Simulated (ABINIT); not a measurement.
# Band structure of MgO

MgO, hexagonal, space group P6₃/mmc (No. 194), with a = 3.486 Å and c = 4.178 Å. The bands below were taken from an LDA calculation by ABINIT (a plane-wave cutoff of 1034 eV). Dots are the computed points. Zero is the top of the valence band.

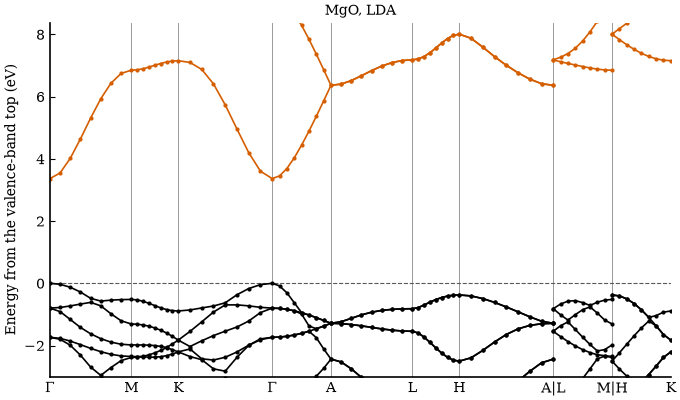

Both band edges lie at Γ on this path. The gap is 3.37 eV and direct on this path, to within 0.01 eV. Gaps from LDA tend to fall short of measured ones, often by a third or more. MgO normally takes another structure (Fm3̄m).

Wall times in the study that this comes from, which may hold more runs than are used here (ABINIT, LDA, MgO, 4 atoms, cutoff 38 Ha), all on 8 MPI ranks of Arm Neoverse V2, shared host:

| run | k-mesh | wall time |
| --- | --- | --- |
| SCF | 6×6×6 | 10 s |
| bands | – | 11 s |

Each time is that of one step. Some steps read the files of earlier runs, which need not all be listed here.
